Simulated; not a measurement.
# Run report: MgC12 (charge +2), single-point calculation

The run: single-point calculation of MgC12 (defect cell, 13 atoms in the cell, total charge +2). Method and program: DFT PBEsol, scalar-relativistic, plane waves, PAW, PAW set soft_1, no spin polarisation.

The structure derives from an entry of the Crystallography Open Database. Figures and captions count atoms from 1; the log counts them from 0 in places.

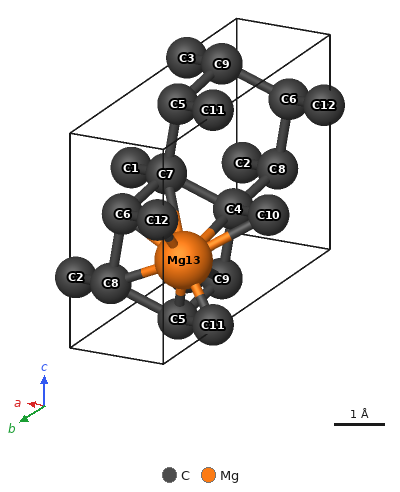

Fig. 1: The input geometry (ball-and-stick view of the cell of the calculation, seen at an oblique angle; atoms are numbered from 1 in the order of the input). Near neighbours in the crystal (not all of them lie inside the picture): C has 4 C at 1.53 to 1.56 Å and 1 Mg at 1.47 to 2.16 Å; Mg has 12 C at 1.47 to 2.16 Å.

## Input file
```yaml
crystal:
  lattice:
    - [0.0, 0.0, -4.1605867601]
    - [-3.7480590875, -2.163942923, 0.0]
    - [0.0, 4.3278858462, 0.0]
  atoms:
    - { symbol: C, position: [0.9371996053, 0.6666666667, 0.6666666667] }
    - { symbol: C, position: [0.9371996053, 0.0, 0.3333333333] }
    - { symbol: C, position: [0.9371996053, 0.3333333333, 0.0] }
    - { symbol: C, position: [0.4371996053, 0.3333333333, 0.3333333333] }
    - { symbol: C, position: [0.4371996053, 0.6666666667, 0.0] }
    - { symbol: C, position: [0.4371996053, 0.0, 0.6666666667] }
    - { symbol: C, position: [0.5628003947, 0.6666666667, 0.6666666667] }
    - { symbol: C, position: [0.5628003947, 0.0, 0.3333333333] }
    - { symbol: C, position: [0.5628003947, 0.3333333333, 0.0] }
    - { symbol: C, position: [0.0628003947, 0.3333333333, 0.3333333333] }
    - { symbol: C, position: [0.0628003947, 0.6666666667, 0.0] }
    - { symbol: C, position: [0.0628003947, 0.0, 0.6666666667] }
    - { symbol: Mg, position: [-0.7705329386, 0.75, -0.6666666667] }
total_charge: 2
basis:
  ecutwfc: 420
kpoints:
  mp_grid: { grid: [4, 6, 6] }
hamiltonian:
  xc: pbesol
  pseudopotentials: { kind: paw, paw: { folder: soft_1 } }
scf:
  occupations: { method: gaussian, width: 0.05 }
output:
  forces: true
  stress: true
  eigenvalues: true
  write_density: true
  write_potential: true
  elf: true
  volumetric_format: npy
```

Launch command:
```bash
dft run input.yaml --threads 4 --pin off --max-ram 8192MiB --backend cpu --events-out ev --progress --plain --runs-dir out
```

## What the program printed
```
Warning: [file] the record states the generating functional pbe (its physics header spells it `PBE`), which answers neither for hamiltonian.xc's functional nor for the pbesol family's — results may be inconsistent (PPs are generated against a specific XC)
Warning: [file] the record states the generating functional pbe (its physics header spells it `PBE`), which answers neither for hamiltonian.xc's functional nor for the pbesol family's — results may be inconsistent (PPs are generated against a specific XC)
Engine: dft, x86_64-unknown-linux-gnu
Pseudopotentials: kind: paw
Pseudopotential: C, paw, valence charge 4, recommended cutoff 420 eV (normal), [file]
Pseudopotential: Mg, paw, valence charge 10, recommended cutoff 420 eV (normal), [file]
Functional definition: PBEsol
  exchange = pbesol_x
  correlation = pbesol_c
Crystal: 13 atoms, lattice volume = 67.490 Å³
Basis set: ecut = 420 eV, 1291 PW (Γ), exchange–correlation on 60×60×60 points (8 copies of the dense FFT grid, shifted against one another)
Bands: 41, of which v1, the nominal top of the filled ones, is band 28 counted from 1 (27 counted from 0)
Symmetry: 2 space group operations
Space group: Cm (ITA 8), of the structure as read, at distance tolerance 4.1e-5 Å
k-points: 47 of 144 (time reversal used)
Non-local potential: C, projectors of the file, l = 0: 2, l = 1: 2, l = 2: 1
Non-local potential: Mg, projectors of the file, l = 0: 3, l = 1: 2, l = 2: 1
PAW form: soft (Blöchl's): semilocal exchange-correlation on the pseudo side does not see the compensation charge
PAW frozen core: C, regenerated for the run's functional, and the local potential with it (the file was generated under x = pbe(κ = 0.804, μ = 0.2195149727645171), c = pbe(β = 0.06672455060314922))
PAW frozen core: Mg, regenerated for the run's functional, and the local potential with it (the file was generated under x = pbe(κ = 0.804, μ = 0.2195149727645171), c = pbe(β = 0.06672455060314922))
PAW one-centre angular grid: C, 110 points (default); XC on 64 Gauss nodes
PAW one-centre angular grid: Mg, 110 points (default); XC on 64 Gauss nodes
Initial density: superposition of atomic densities (chi_scale 0.1, normalization cell, long waves kept (reshape's long-wave potential 0.01 eV rms))
Initial wavefunctions: pseudopotential atomic-orbital guess
Functional: x = pbesol(κ = 0.804, μ = 0.12345679012345678), c = pbesol(β = 0.046)
SCF iter   1: F=—  HF=-4895.175799 eV  |F-HF|=—  |Δ(HF+E_count)|=         —  Δρ=1.85e-1  dr2=2.74e1  ethr=3.10e-3  ⟨swp⟩=7.0  Hψ=9495  notcnv=0  defer=35
preconditioner: auto → Resta (q_TF=auto, 2.645 Å⁻¹)  ε∞=4.3  [insulator: Δε(μ)=4.574 eV  Ē_g=17.161 eV  σ=0.050 eV  W_gap=1.00  n_scr=20 (ndim 8)  ℏωp=31.3 eV  f_vac=0.000  D(μ)=0.00/eV (n_scr^D=0)  ε∞_Penn≈4.3]
SCF iter   2: F=—  HF=-4887.074911 eV  |F-HF|=—  |Δ(HF+E_count)|=    8.10e0  Δρ=9.27e-2  dr2=6.33e0  ethr=3.10e-3  ⟨swp⟩=4.0  Hψ=4442  notcnv=0  defer=291
SCF iter   3: F=—  HF=-4884.735496 eV  |F-HF|=—  |Δ(HF+E_count)|=    2.34e0  Δρ=1.80e-2  dr2=2.00e-1  ethr=3.10e-3  ⟨swp⟩=3.5  Hψ=3784  notcnv=0  defer=290
SCF iter   4: F=—  HF=-4884.706450 eV  |F-HF|=—  |Δ(HF+E_count)|=   2.90e-2  Δρ=5.11e-3  dr2=1.11e-2  ethr=3.57e-4  ⟨swp⟩=2.7  Hψ=3338  notcnv=0  defer=290
SCF iter   5: F=—  HF=-4884.710756 eV  |F-HF|=—  |Δ(HF+E_count)|=   4.31e-3  Δρ=1.05e-3  dr2=5.04e-4  ethr=1.98e-5  ⟨swp⟩=2.4  Hψ=2992  notcnv=0  defer=290
SCF iter   6: F=—  HF=-4884.711064 eV  |F-HF|=—  |Δ(HF+E_count)|=   3.08e-4  Δρ=2.26e-4  dr2=2.03e-5  ethr=9.00e-7  ⟨swp⟩=2.0  Hψ=2953  notcnv=0  defer=290
SCF iter   7: F=—  HF=-4884.711063 eV  |F-HF|=—  |Δ(HF+E_count)|=   7.87e-7  Δρ=3.89e-5  dr2=8.74e-7  ethr=3.63e-8  ⟨swp⟩=2.0  Hψ=3081  notcnv=0  defer=290
SCF iter   8: F=—  HF=-4884.711063 eV  |F-HF|=—  |Δ(HF+E_count)|=   6.26e-8  Δρ=1.39e-5  dr2=1.04e-7  ethr=1.79e-10  ⟨swp⟩=19.1  Hψ=16887  notcnv=0
SCF iter   9: F=-4884.711063 eV  HF=-4884.711063 eV  |F-HF|=1.95e-9  |Δ(HF+E_count)|=   8.42e-9  Δρ=2.93e-6  dr2=4.25e-9  ethr=1.79e-10  ⟨swp⟩=9.0  Hψ=10824  notcnv=0
SCF 1 converged in 9 iterations: F = -4884.711063 eV  dr2 = 4.25e-9
  greatest PAW one-centre occupation: 1.013 electrons in one spin orbital (limit 2), on the Mg atom at site 12 (counted from 0), in its partial waves of l = 1
```

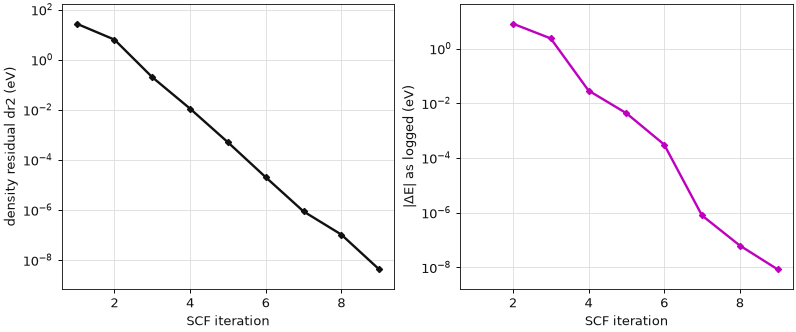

Fig. 2: Convergence of the self-consistent field: density residual dr2 and size of the energy change against the SCF iteration. The residual falls at every step.

```
SCF converged after 9 iterations
Free energy (F): -4884.711063 eV
Harris-Foulkes:  -4884.711063 eV  (|F-HF|=1.95e-9)
Internal energy: -4884.711063 eV  (E = F + TS)
E sigma→0 (E₀):  -4884.711063 eV
Fermi energy:    17.256907 eV
--- Per-component energies (eV) ---
  E_band       = 17.144673
  E_kinetic    = 1148.887166
  E_local      = -2391.080311  (includes V_loc(G=0)·N_el)
  E_nonlocal   = 472.674106
  E_hartree    = 813.643309
  E_xc         = -588.187346
  E_vxc        = -729.894441  (∫ρ·V_xc dr)
  E_paw        = -1430.642919  (= ΣΔE_a)
  E_vpaw       = -110.727170  (= ΣTr[D̂ρ^β])
  E_aug_tail   = 0.000121  (compensation charges beyond the density's cutoff)
  E_ewald      = -2910.317255
  E_core_change = 0.312068  (= ΣΔE_core)
  E_smearing   = -0.000000  (= −TS)
  E_closure    = 0.000000  (closes the sum)
  E_deformation_potential = 50.703224  (in the stress; not in F)
  Σ components = -4884.711063   (vs F -4884.711063, Δ=0.00e0)
--- Forces (eV/Å), atoms counted from 1 ---
  atom   1  C      0.25727125     1.25200734     1.08697716
  atom   2  C     -5.64173947    -3.25725980     7.36857283
  atom   3  C      1.21290578    -0.40320023     1.08697716
  atom   4  C      1.49941352     0.86568680    -1.07175266
  atom   5  C      2.16656640   -11.04868069    -6.56930820
  atom   6  C     -8.48515496     7.40064189    -6.56930820
  atom   7  C      0.20177345     0.84453563    -0.60908720
  atom   8  C     -3.09733246    -1.78824573    -4.03473381
  atom   9  C      0.83227603    -0.24752688    -0.60908720
  atom  10  C      2.02473956     1.16898393     1.05491194
  atom  11  C      3.16309103   -16.12375315     8.13141387
  atom  12  C    -12.38203431    10.80119376     8.13141387
  atom  13  Mg    18.24823318    10.53562234    -7.39700118
  max |Σ_I F_I| component: 1.16e-5 eV/Å
--- Stress (GPa, compression-positive) ---
      117.180880     -41.684363      -8.093600
      -41.684363     165.313837      -4.672842
       -8.093570      -4.672825     126.113003
  P = ⅓ Tr σ = 136.2026 GPa (1362.026 kbar)
--- Band table (eV; the first three rows and the last of 47) ---
  k-point 0: bands = ["-59.7440", "-27.3733", "-26.8983", "-26.5318", "-6.2242", "-0.5762", "0.7446", "0.7954", "1.0661", "1.2308", "1.8673", "4.2810", "4.5887", "4.9528", "4.9715", "6.2512", "6.2630", "8.0233", "8.1885", "8.2836", "8.4142", "8.5787", "8.7599", "12.2751", "12.3398", "14.7455", "15.2221", "15.4700", "19.0438", "19.3605", "20.3057", "20.6723", "20.8021", "23.3775", "23.7162", "24.8275", "26.3482", "26.8027", "26.9432", "27.3137", "27.7724"]
  k-point 1: bands = ["-59.7440", "-27.3740", "-26.8983", "-26.5320", "-5.9866", "-0.7124", "-0.3853", "-0.0528", "1.2808", "2.0542", "2.3681", "3.8875", "4.6404", "5.1434", "5.5266", "6.0210", "7.0307", "7.1095", "7.4876", "8.9343", "9.0392", "9.5969", "9.6837", "11.2939", "11.8185", "14.3513", "14.4960", "15.0241", "19.5884", "19.9359", "20.6584", "20.9073", "21.1249", "23.8741", "23.9357", "24.9895", "25.4881", "25.6962", "26.3755", "26.6351", "26.9096"]
  k-point 2: bands = ["-59.7440", "-27.3756", "-26.8983", "-26.5324", "-5.2850", "-2.5328", "-0.6671", "0.1906", "0.9267", "2.4290", "2.7023", "3.7650", "4.1316", "5.6670", "5.9143", "6.2487", "6.8935", "8.1007", "8.5606", "9.0384", "9.2903", "10.3330", "10.5611", "11.0729", "11.2681", "12.6326", "13.7013", "13.8444", "20.6615", "20.8088", "21.4551", "21.5714", "21.8744", "22.2336", "23.8076", "24.4763", "24.9972", "25.3569", "25.4378", "25.9157", "26.3412"]
  k-point 46: bands = ["-59.7439", "-27.3742", "-26.9015", "-26.5338", "-3.1755", "-2.7427", "-1.7776", "-1.4499", "-0.5249", "-0.2424", "3.6656", "4.0136", "5.6348", "6.1639", "7.6688", "8.3530", "9.2328", "9.3340", "9.6244", "9.8786", "9.9475", "10.2193", "10.3596", "10.4685", "10.7333", "10.7910", "11.4051", "11.5950", "20.7481", "21.0750", "21.6281", "21.7180", "22.0750", "22.2703", "22.8424", "23.2867", "24.1402", "24.2208", "24.7061", "24.9079", "25.9297"]
```

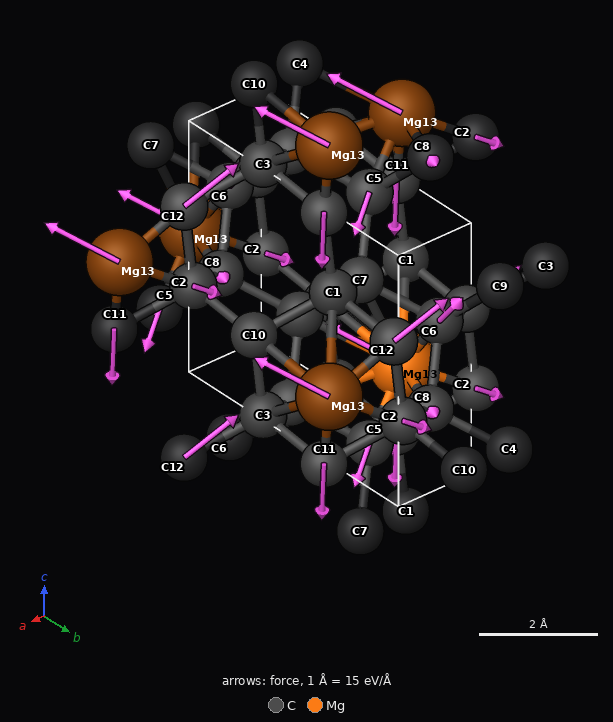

Fig. 3: Forces on the atoms as pink arrows (ball-and-stick view of the cell of the calculation, seen slightly off an axis; neighbours outside the cell are drawn fainter; atoms are numbered from 1 in the order of the input); the smallest are left out. The largest act on Mg13 (22.33 eV/Å); C11, C12 (18.33 eV/Å); C5, C6 (13.04 eV/Å); C2 (9.84 eV/Å). The geometry is not a stationary point of this energy.

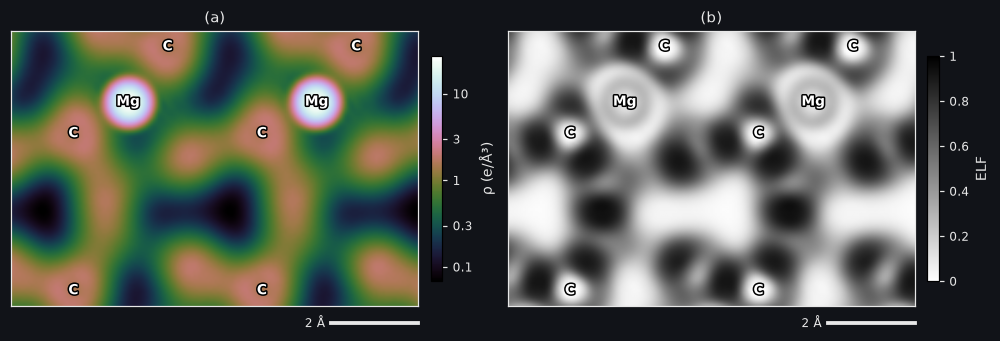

Fig. 4: (a) valence electron density; (b) electron localisation function on the (11̄0) plane of the calculation cell. Mg–C (1.47 Å): the density is about 1.1 e/Å³ at the midpoint; the ELF is about 0.30 at the midpoint. Mg–C (1.56 Å): ρ at the midpoint is about 0.94 e/Å³; the ELF is about 0.30 at the midpoint. Away from the nuclei the density in this plane falls to 0.07 e/Å³ at its lowest. The fields are those of the smooth PAW valence density.

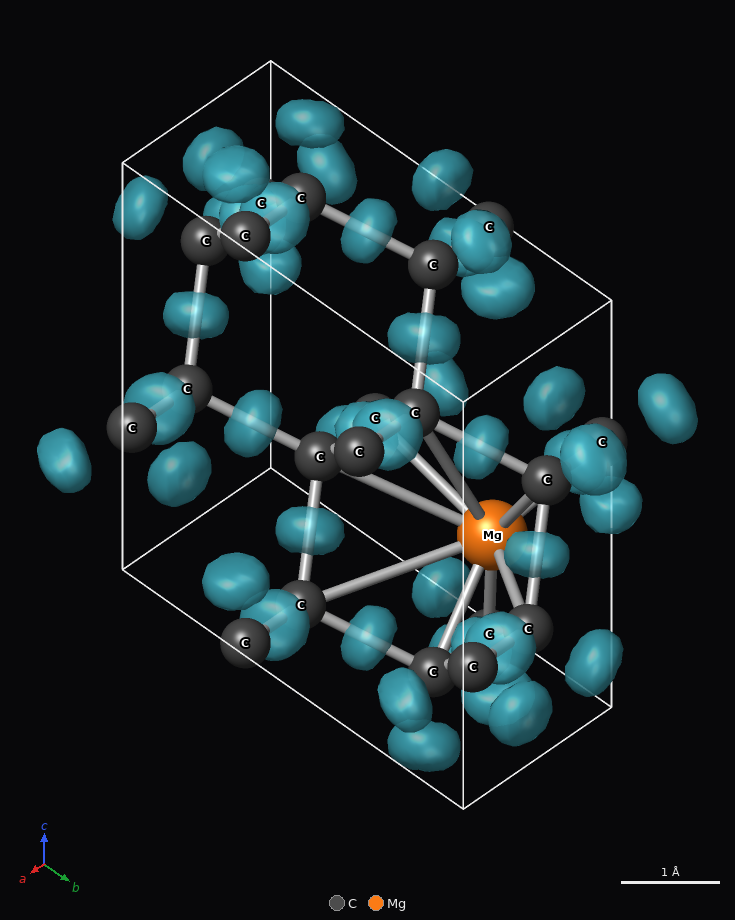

Fig. 5: Isosurface of the electron localisation function at 0.85 (cyan), seen slightly off an axis. Only the valence region is drawn (cores and ρ < 0.01 e/Å³ removed). Sticks mark near contacts. The outline is the calculation cell. Profiles from the grid: Mg–C (1.47 Å): the ELF is about 0.30 at the midpoint. C–C (1.53 Å): the ELF peaks at about 0.95 between the atoms, which marks a shared electron pair.

## Results in brief

- outcome: converged
- electrons treated: 56
- free energy: −4884.7111 eV
- Fermi energy: 17.257 eV
- gap on the k-point mesh: 3.57 eV
- pressure: 136.20 GPa
- largest force (length of the vector): 22.332 eV/Å
- hardware: 4 threads of AMD EPYC (Zen 3), 24 GiB of memory available, shared host
- wall time: 4.6 s (CPU time 17 s)
- peak memory: 0.46 GiB

## Notes

The program warns: the PAW datasets were made with another functional.
